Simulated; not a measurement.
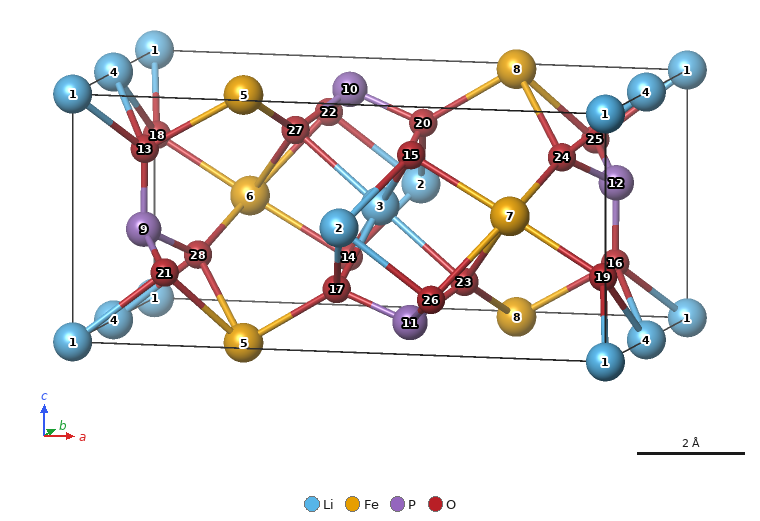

*The structure as given in the input (ball-and-stick view of the cell of the calculation, seen slightly off an axis; atoms are numbered from 1 in the order of the input).*

# Field-gradient calculation of LiFePO₄ (part 1 of 3)

The run: field-gradient calculation of LiFePO₄ (Pnma, 28 atoms in the cell). Method and program: DFT, PBE, plane-wave PAW, default files, scalar-relativistic, spin-polarised.

The structure derives from an entry of the Crystallography Open Database. Figures and captions count atoms from 1; the log counts them from 0 in places.

Input file
```yaml
crystal:
  lattice:
    - [10.3244, 0.0, 0.0]
    - [0.0, 6.0064, 0.0]
    - [0.0, 0.0, 4.6901]
  atoms:
    - { symbol: Li, position: [0.0, 0.0, 0.0] }
    - { symbol: Li, position: [0.5, 0.0, 0.5] }
    - { symbol: Li, position: [0.5, 0.5, 0.5] }
    - { symbol: Li, position: [0.0, 0.5, 0.0] }
    - { symbol: Fe, position: [0.282211, 0.25, 0.97472], spin: 4.0 }
    - { symbol: Fe, position: [0.217789, 0.75, 0.47472], spin: 4.0 }
    - { symbol: Fe, position: [0.782211, 0.25, 0.52528], spin: 4.0 }
    - { symbol: Fe, position: [0.717789, 0.75, 0.02528], spin: 4.0 }
    - { symbol: P, position: [0.094859, 0.25, 0.41827] }
    - { symbol: P, position: [0.405141, 0.75, 0.91827] }
    - { symbol: P, position: [0.594859, 0.25, 0.08173] }
    - { symbol: P, position: [0.905141, 0.75, 0.58173] }
    - { symbol: O, position: [0.09697, 0.25, 0.7426] }
    - { symbol: O, position: [0.40303, 0.75, 0.2426] }
    - { symbol: O, position: [0.59697, 0.25, 0.7574] }
    - { symbol: O, position: [0.90303, 0.75, 0.2574] }
    - { symbol: O, position: [0.4572, 0.25, 0.20584] }
    - { symbol: O, position: [0.0428, 0.75, 0.70584] }
    - { symbol: O, position: [0.9572, 0.25, 0.29416] }
    - { symbol: O, position: [0.5428, 0.75, 0.79416] }
    - { symbol: O, position: [0.16557, 0.04656, 0.28492] }
    - { symbol: O, position: [0.33443, 0.95344, 0.78492] }
    - { symbol: O, position: [0.66557, 0.45344, 0.21508] }
    - { symbol: O, position: [0.83443, 0.54656, 0.71508] }
    - { symbol: O, position: [0.83443, 0.95344, 0.71508] }
    - { symbol: O, position: [0.66557, 0.04656, 0.21508] }
    - { symbol: O, position: [0.33443, 0.54656, 0.78492] }
    - { symbol: O, position: [0.16557, 0.45344, 0.28492] }
magnetization:
  spin_polarized: true
kpoints:
  mp_grid: { grid: [3, 4, 5] }
scf:
  occupations: { method: fermi_dirac, width: 0.02 }
hamiltonian:
  xc: pbe
  pseudopotentials: { kind: paw }
output:
  forces: true
  stress: true
  populations: true
  efg:
    quadrupole_moments_barn: { Li: -0.0401, Fe: 0.16, O: -0.02558 }
    contact_densities: true
  write_density: true
  write_potential: true
  elf: true
  volumetric_format: npy
```

Hardware: 4 threads of Intel Xeon @ 2.50GHz (Skylake/Cascade Lake), 64 GiB of memory available, shared host.

Launch command:
```bash
dft run input.yaml --threads 4 --pin off --max-ram 8192MiB --backend cpu --events-out ev --progress --plain --runs-dir out
```

What the program printed
```
Engine: dft, x86_64-unknown-linux-gnu
Pseudopotentials: kind: paw
Pseudopotential: Li, paw, valence charge 3, recommended cutoff 420 eV (normal), Li.paw
Pseudopotential: Fe, paw, valence charge 16, recommended cutoff 420 eV (normal), Fe.paw
Pseudopotential: P, paw, valence charge 5, recommended cutoff 420 eV (normal), P.paw
Pseudopotential: O, paw, valence charge 6, recommended cutoff 420 eV (normal), O.paw
Functional definition: PBE
  parameter kappa = 0.804
  parameter beta = 0.06672455060314922
  exchange = pbe_x(kappa = kappa, mu = beta*pi^2/3)
  correlation = pbe_c(beta = beta)
Crystal: 28 atoms, lattice volume = 290.845 Å³
Basis set: ecut = 420 eV, 5685 PW (Γ), exchange–correlation on 144×90×64 points (8 copies of the dense FFT grid, shifted against one another)
Bands: 132, of which v1, the nominal top of the filled ones, is band 96 counted from 1 (95 counted from 0)
Symmetry: 8 space group operations
Space group: Pnma (ITA 62), of the structure as read, at distance tolerance 6.6e-5 Å
Magnetic group: BNS 62.441 (UNI 539), of the structure as read, at distance tolerance 6.6e-5 Å
k-points: 18 of 60
Non-local potential: Li, projectors of the file, l = 0: 3, l = 1: 2, l = 2: 1
Non-local potential: Fe, projectors of the file, l = 0: 3, l = 1: 2, l = 2: 3, l = 3: 1
Non-local potential: P, projectors of the file, l = 0: 2, l = 1: 2, l = 2: 2
Non-local potential: O, projectors of the file, l = 0: 2, l = 1: 2, l = 2: 1
PAW form: soft (Blöchl's): semilocal exchange-correlation on the pseudo side does not see the compensation charge
PAW one-centre angular grid: Li, 110 points (default); XC on 64 Gauss nodes
PAW one-centre angular grid: Fe, 590 points (default); XC on 64 Gauss nodes
PAW one-centre angular grid: P, 110 points (default); XC on 64 Gauss nodes
PAW one-centre angular grid: O, 110 points (default); XC on 64 Gauss nodes
Initial density: superposition of atomic densities (chi_scale 0.1, normalization cell, long waves kept (reshape's long-wave potential 0.17 eV rms))
Starting moments: Σ|m| = 16 μB on 4 of 28 sites
Initial wavefunctions: pseudopotential atomic-orbital guess
Functional: x = pbe(κ = 0.804, μ = 0.2195149727645171), c = pbe(β = 0.06672455060314922)
SCF iter   1: F=—  HF=-30870.756812 eV  |F-HF|=—  |Δ(HF+E_count)|=         —  Δρ=9.71e-2 (↑8.60e-2 ↓9.71e-2)  dr2=8.80e1  dr2_m=1.28e0  M=15.975 μB ∫|m|=15.975 μB  β_m=0.30  ethr=3.10e-3  ⟨swp⟩=6.7  Hψ=20882  notcnv=0  defer=220
Mixer restart at iter 1: flushing history
preconditioner: auto → Kerker (q_TF=auto, 2.546 Å⁻¹)  [metal: Δε(μ)=0.009 eV  Ē_g=14.550 eV  σ=0.020 eV  W_gap=0.11  n_scr=78 (ndim 8)  ℏωp=26.8 eV  f_vac=0.000  D(μ)=34.42/eV (n_scr^D=508)]
spin=Collinear: Kerker preconditioning applied to the charge; magnetization (m = ρ↑ − ρ↓) channel mixes plain (no charge-response kernel on spin).
SCF iter   2: F=—  HF=-30861.024919 eV  |F-HF|=—  |Δ(HF+E_count)|=    9.73e0  Δρ=4.35e-2 (↑4.35e-2 ↓4.10e-2)  dr2=2.35e1  dr2_m=3.16e-1  M=16.000 μB ∫|m|=16.012 μB  β_m=0.40  ethr=3.10e-3  ⟨swp⟩=3.0  Hψ=9638  notcnv=0  defer=909
SCF iter   3: F=—  HF=-30857.088142 eV  |F-HF|=—  |Δ(HF+E_count)|=    3.94e0  Δρ=2.32e-2 (↑1.76e-2 ↓2.32e-2)  dr2=5.24e0  dr2_m=1.59e-1  M=16.000 μB ∫|m|=16.039 μB  β_m=0.55  ethr=3.10e-3  ⟨swp⟩=3.2  Hψ=8425  notcnv=0  defer=912
SCF iter   4: F=—  HF=-30856.175163 eV  |F-HF|=—  |Δ(HF+E_count)|=   9.13e-1  Δρ=1.45e-2 (↑7.76e-3 ↓1.45e-2)  dr2=7.17e-1  dr2_m=1.00e-1  M=16.000 μB ∫|m|=16.084 μB  β_m=0.75  ethr=2.73e-3  ⟨swp⟩=2.8  Hψ=6490  notcnv=0  defer=912
SCF iter   5: F=—  HF=-30856.518097 eV  |F-HF|=—  |Δ(HF+E_count)|=   3.43e-1  Δρ=6.07e-3 (↑3.77e-3 ↓6.07e-3)  dr2=1.84e-1  dr2_m=1.22e-2  M=16.000 μB ∫|m|=16.095 μB  β_m=0.83  ethr=3.74e-4  ⟨swp⟩=3.2  Hψ=9648  notcnv=0  defer=914
SCF iter   6: F=—  HF=-30856.531774 eV  |F-HF|=—  |Δ(HF+E_count)|=         —  Δρ=1.70e-3 (↑1.42e-3 ↓1.70e-3)  dr2=1.44e-2  dr2_m=3.44e-3  M=16.000 μB ∫|m|=16.084 μB  β_m=0.83  ethr=9.58e-5  ⟨swp⟩=3.0  Hψ=8947  notcnv=0  defer=914
preconditioner: auto → Resta (q_TF=auto, 2.546 Å⁻¹)  ε∞=4.3  [insulator: Δε(μ)=0.339 eV  Ē_g=14.707 eV  σ=0.020 eV  W_gap=1.00  n_scr=78 (ndim 8)  ℏωp=26.8 eV  f_vac=0.047  D(μ)=0.01/eV (n_scr^D=0)  ε∞_Penn≈4.3]
spin=Collinear: Resta preconditioning applied to the charge; magnetization (m = ρ↑ − ρ↓) channel mixes plain (no charge-response kernel on spin).
SCF iter   7: F=—  HF=-30856.538847 eV  |F-HF|=—  |Δ(HF+E_count)|=   7.07e-3  Δρ=8.62e-4 (↑5.59e-4 ↓8.62e-4)  dr2=3.25e-3  dr2_m=5.51e-4  M=16.000 μB ∫|m|=16.081 μB  β_m=0.91  ethr=7.48e-6  ⟨swp⟩=2.8  Hψ=8097  notcnv=0  defer=912
SCF iter   8: F=—  HF=-30856.541325 eV  |F-HF|=—  |Δ(HF+E_count)|=   2.48e-3  Δρ=4.08e-4 (↑1.09e-4 ↓4.08e-4)  dr2=2.69e-4  dr2_m=1.06e-4  M=16.000 μB ∫|m|=16.079 μB  β_m=0.96  ethr=1.69e-6  ⟨swp⟩=2.0  Hψ=7488  notcnv=0  defer=912
SCF iter   9: F=—  HF=-30856.541774 eV  |F-HF|=—  |Δ(HF+E_count)|=   4.49e-4  Δρ=2.40e-4 (↑1.00e-4 ↓2.40e-4)  dr2=8.67e-5  dr2_m=3.91e-5  M=16.000 μB ∫|m|=16.078 μB  β_m=0.98  ethr=1.40e-7  ⟨swp⟩=3.0  Hψ=8518  notcnv=0  defer=912
SCF iter  10: F=—  HF=-30856.541964 eV  |F-HF|=—  |Δ(HF+E_count)|=   1.91e-4  Δρ=1.69e-4 (↑7.05e-5 ↓1.69e-4)  dr2=5.59e-5  dr2_m=1.56e-5  M=16.000 μB ∫|m|=16.078 μB  β_m=0.99  ethr=4.52e-8  ⟨swp⟩=2.4  Hψ=8268  notcnv=0  defer=912
SCF iter  11: F=—  HF=-30856.542041 eV  |F-HF|=—  |Δ(HF+E_count)|=   7.62e-5  Δρ=7.76e-5 (↑5.18e-5 ↓7.76e-5)  dr2=2.13e-5  dr2_m=2.22e-6  M=16.000 μB ∫|m|=16.077 μB  β_m=0.96  ethr=2.91e-8  ⟨swp⟩=2.8  Hψ=8556  notcnv=0  defer=912
SCF iter  12: F=—  HF=-30856.542060 eV  |F-HF|=—  |Δ(HF+E_count)|=   1.93e-5  Δρ=6.49e-5 (↑6.49e-5 ↓5.18e-5)  dr2=2.28e-5  dr2_m=6.50e-7  M=16.000 μB ∫|m|=16.077 μB  β_m=0.73  ethr=1.11e-8  ⟨swp⟩=3.0  Hψ=8533  notcnv=0  defer=912
SCF iter  13: F=—  HF=-30856.542051 eV  |F-HF|=—  |Δ(HF+E_count)|=   8.82e-6  Δρ=1.12e-5 (↑7.08e-6 ↓1.12e-5)  dr2=5.95e-7  dr2_m=8.15e-8  M=16.000 μB ∫|m|=16.077 μB  β_m=0.86  ethr=1.11e-8  ⟨swp⟩=2.2  Hψ=8344  notcnv=0  defer=912
SCF iter  14: F=—  HF=-30856.542052 eV  |F-HF|=—  |Δ(HF+E_count)|=   7.51e-7  Δρ=4.97e-6 (↑4.61e-6 ↓4.97e-6)  dr2=1.89e-7  dr2_m=6.93e-9  M=16.000 μB ∫|m|=16.077 μB  β_m=0.93  ethr=3.10e-10  ⟨swp⟩=3.0  Hψ=8557  notcnv=0  defer=912
SCF iter  15: F=-30856.542052 eV  HF=-30856.542052 eV  |F-HF|=1.10e-8  |Δ(HF+E_count)|=   8.81e-8  Δρ=3.51e-6 (↑1.78e-6 ↓3.51e-6)  dr2=2.98e-8  dr2_m=6.51e-9  M=16.000 μB ∫|m|=16.077 μB  ethr=5.21e-11  ⟨swp⟩=20.9  Hψ=45681  notcnv=0
SCF 1 converged in 15 iterations: F = -30856.542052 eV  dr2 = 2.98e-8
  greatest PAW one-centre occupation: 1.005 electrons in one spin orbital (limit 2), on the Fe atom at site 6 (counted from 0), in its partial waves of l = 1
```

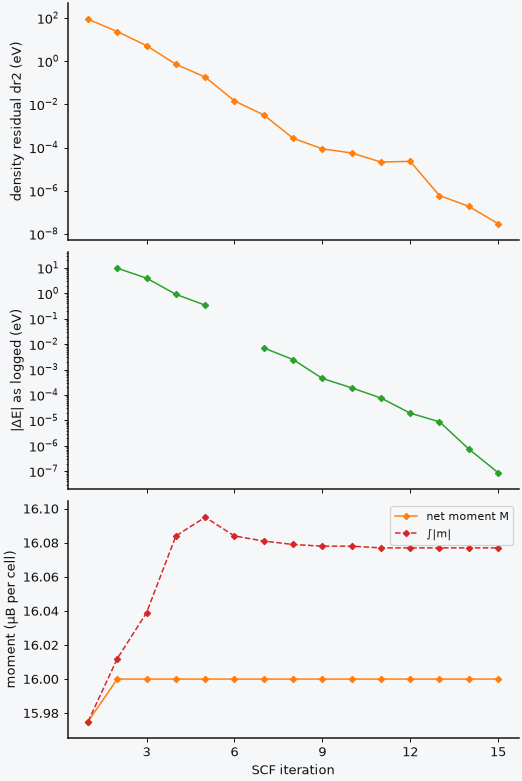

*Convergence of the self-consistent field: density residual dr2, size of the energy change and magnetic moment against the SCF iteration.*

The residual falls almost steadily, with no more than small rises. The net moment stays at 16.0 μB per cell.

```
WARN: an SCF from antiferromagnetic starting moments (0.00, 0.00, 0.00, 0.00, -4.00, 4.00, -4.00, 4.00, 0.00, 0.00, 0.00, 0.00, 0.00, 0.00, 0.00, 0.00, 0.00, 0.00, 0.00, 0.00, 0.00, 0.00, 0.00, 0.00, 0.00, 0.00, 0.00, 0.00 Bohr magnetons, atom by atom) was not made, by what the run has read of turns of its moments that order reads lower: the deck asks for what bars it, or types moments that do (magnetization.spin_polarized, in the input reference, names some of the keys), or the run goes by scf.lower_state_search: light, the default, which as a rule tries one only behind a close that has lost an order of both signs, or on which an open d or half-filled 4f shell of a PAW file has lost a moment that was set nearer to Hund's than to what is left; or, under a Hubbard U, one that names an f shell that the input leaves bare beside given moments, or a larger moment for a shell of low spin that is given one. standard, with a start from the atoms, tries one behind each close (in a relaxation, ahead of its steps or at their end). To set out from that order, type those moments (crystal.atoms[].spin; where shells were raised to Hund's moment, beside crystal.symmetry.detect: false) under scf.lower_state_search: light. The bands of the close that named these starting moments, or of the one ahead of a search that led to it (under cold or Methfessel-Paxton smearing those of the Gaussian ahead of it) read a cost of -88.39 meV for the turn to them, carried on from a small turn (-88.39 by the pairs of d shells alone)
SCF converged after 15 iterations
Magnetization: 16.0000 μB (104.0000 up, 88.0000 down)
Absolute magnetization: 16.0772 μB (∫|ρ↑−ρ↓|, with the PAW one-centre terms)
Spin contamination: 0.0253 ħ² per cell (⟨S²⟩ above its minimum at these occupations)
Per-site moments (μB) at R_I (Å): [(0.0007175351858702903, 0.8606800721208524), (0.0007175351858697085, 0.8606800721208523), (0.0007175351858700552, 0.8606800721208524), (0.0007175351858697489, 0.8606800721208524), (3.347910960389781, 0.8509869172388423), (3.347910960389784, 0.8509869172388422), (3.347910960389782, 0.8509869172388423), (3.347910960389782, 0.8509869172388423), (0.00581977134387282, 0.6275347082270176), (0.005819771343872937, 0.6275347082270176), (0.005819771343872855, 0.6275347082270176), (0.005819771343871809, 0.6275347082270174), (0.030565312190050428, 0.6275347082270176), (0.030565312190050205, 0.6275347082270176), (0.030565312190050372, 0.6275347082270176), (0.03056531219005024, 0.6275347082270174), (0.042412238888020475, 0.6335291837879025), (0.042412238888020454, 0.6335291837879025), (0.042412238888020475, 0.6335291837879025), (0.042412238888020364, 0.6335291837879025), (0.07622290033238184, 0.6413372909792305), (0.07622290033238194, 0.6413372909792305), (0.07622290033238194, 0.6413372909792304), (0.07622290033238202, 0.6413372909792306), (0.07622290033238167, 0.6413372909792306), (0.07622290033238188, 0.6413372909792304), (0.07622290033238184, 0.6413372909792305), (0.07622290033238183, 0.6413372909792305)]
Free energy (F): -30856.542052 eV
Harris-Foulkes:  -30856.542052 eV  (|F-HF|=1.10e-8)
Internal energy: -30856.542031 eV  (E = F + TS)
E sigma→0 (E₀):  -30856.542041 eV
Entropy (-TS):   -0.000021 eV (-0.001 meV/atom)
Fermi energy:    9.103105 eV
--- Per-component energies (eV) ---
  E_band       = -1989.641159
  E_kinetic    = 4610.769287
  E_local      = -19187.055531  (includes V_loc(G=0)·N_el)
  E_nonlocal   = 1693.369699
  E_hartree    = 7599.792945
  E_xc         = -1942.360686
  E_vxc        = -2413.057713  (∫ρ·V_xc dr)
  E_paw        = -10389.044774  (= ΣΔE_a)
  E_vpaw       = -1893.275763  (= ΣTr[D̂ρ^β])
  E_aug_tail   = 0.043225  (compensation charges beyond the density's cutoff)
  E_ewald      = -13242.056198
  E_smearing   = -0.000021  (= −TS)
  E_closure    = 0.000000  (closes the sum)
  Σ components = -30856.542052   (vs F -30856.542052, Δ=0.00e0)
--- Forces (eV/Å), atoms counted from 1 ---
  atom   1  Li     0.00000000    -0.00000000    -0.00000000
  atom   2  Li     0.00000000    -0.00000000    -0.00000000
  atom   3  Li     0.00000000    -0.00000000    -0.00000000
  atom   4  Li     0.00000000     0.00000000     0.00000000
  atom   5  Fe     0.02086023    -0.00000000    -0.09160472
  atom   6  Fe    -0.02086023    -0.00000000    -0.09160472
  atom   7  Fe     0.02086023     0.00000000     0.09160472
  atom   8  Fe    -0.02086023     0.00000000     0.09160472
  atom   9  P      0.10894852     0.00000000     0.24301077
  atom  10  P     -0.10894852     0.00000000     0.24301077
  atom  11  P      0.10894852    -0.00000000    -0.24301077
  atom  12  P     -0.10894852    -0.00000000    -0.24301077
  atom  13  O     -0.06789247     0.00000000     0.77268550
  atom  14  O      0.06789247     0.00000000     0.77268550
  atom  15  O     -0.06789247    -0.00000000    -0.77268550
  atom  16  O      0.06789247    -0.00000000    -0.77268550
  atom  17  O     -0.80869014     0.00000000     0.39981463
  atom  18  O      0.80869014     0.00000000     0.39981463
  atom  19  O     -0.80869014    -0.00000000    -0.39981463
  atom  20  O      0.80869014    -0.00000000    -0.39981463
  atom  21  O      0.37104946    -0.69666564    -0.27969399
  atom  22  O     -0.37104946     0.69666564    -0.27969399
  atom  23  O      0.37104946     0.69666564     0.27969399
  atom  24  O     -0.37104946    -0.69666564     0.27969399
  atom  25  O     -0.37104946     0.69666564     0.27969399
  atom  26  O      0.37104946    -0.69666564     0.27969399
  atom  27  O     -0.37104946    -0.69666564    -0.27969399
  atom  28  O      0.37104946     0.69666564    -0.27969399
  max |Σ_I F_I| component: 3.33e-16 eV/Å
--- Stress (GPa, compression-positive) ---
        5.652730       0.000000      -0.000000
        0.000000       5.073530       0.000000
       -0.000000       0.000000       5.647203
  P = ⅓ Tr σ = 5.4578 GPa (54.578 kbar)
```

Cost: the run behind this (28 atoms in its input) took 75 s (wall time) on 4 threads of Intel Xeon Platinum 8259CL (Skylake/Cascade Lake). The machine was shared, and the program was a development build.
